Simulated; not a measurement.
The input:

```
crystal:
  lattice:
    - [0.0, 4.981771, 0.0]
    - [6.253925, -2.490886, 0.0]
    - [-0.063498, 2.490886, -10.327087]
  atoms:
    - { symbol: B, position: [0.5, 0.0, 0.0] }
    - { symbol: Na, position: [0.29713, 0.46063, 0.86637] }
    - { symbol: Na, position: [0.70287, 0.53937, 0.13363] }
    - { symbol: P, position: [0.46684, 0.30779, 0.37411] }
    - { symbol: P, position: [0.53316, 0.69221, 0.62589] }
    - { symbol: K, position: [0.01732, 0.8547, 0.82006] }
    - { symbol: K, position: [0.98268, 0.1453, 0.17994] }
    - { symbol: B, position: [0.5, 0.5, 0.5] }
    - { symbol: P, position: [0.33593, 0.76023, 0.08837] }
    - { symbol: P, position: [0.66407, 0.23977, 0.91163] }
    - { symbol: K, position: [0.17723, 0.7629, 0.40844] }
    - { symbol: K, position: [0.82277, 0.2371, 0.59156] }
  symmetry: { tolerance: 0.0003 }
kpoints:
  mp_grid: { grid: [6, 4, 3], shift: [0, 0, 0] }
  band_path:
    path:
      - [0.39218107, -0.69609054, 0.69609054]
      - [0.0, -0.5, 0.5]
      - [0.0, 0.0, 0.0]
      - [0.0, -0.5, 0.0]
      - [0.44976746, -0.72488373, 0.22488373]
    npoints: 13
magnetization:
  spin_polarized: false
scf:
  occupations: { method: fermi_dirac }
  lower_state_search: "off"
  max_iter: 200
hamiltonian:
  pseudopotentials: { kind: paw }
  xc: pbe
basis:
  ecutwfc: 420
  fft_grid_basis: typed
output:
  forces: true
  stress: true
  eigenvalues: true
  bader: true
  populations: true
  elf: true
  write_potential: true
  volumetric_format: npy
  dos:
    e_range: [-12, 8]
    de: 0.05
    projected: { site_lists: { B: [B], K: [K], Na: [Na], P: [P] } }
checkpoint:
  read: saved_state
```

Predict the main features of the band structure. The path is C2–Y2–Γ–M2–D.

The bands leave a gap. The gap along this path is 1.86 eV and indirect, from the valence-band top at Y2 to the conduction-band bottom at Γ; the smallest direct gap is 1.95 eV, at Γ. The top valence level at Y2 is a single band, not degenerate (spin aside). The next level lies only 0.16 eV lower. The top valence band spans 0.4 eV and the lowest conduction band 0.4 eV. The direct gaps are 2.20 eV at Y2, 2.49 eV at D and 2.35 eV at C2.

The atoms aren't at rest in this cell (largest force 0.5 eV/Å), so the relaxed material can differ.

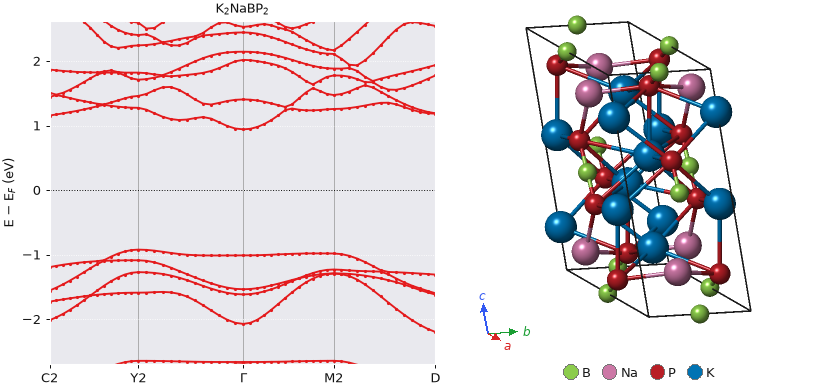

Band structure, beside the structure. Energies are counted from the Fermi level.

Timing: the run behind this (12 atoms in its input) took 2.3 min of wall time on one thread (processor not recorded). The program was a development build.
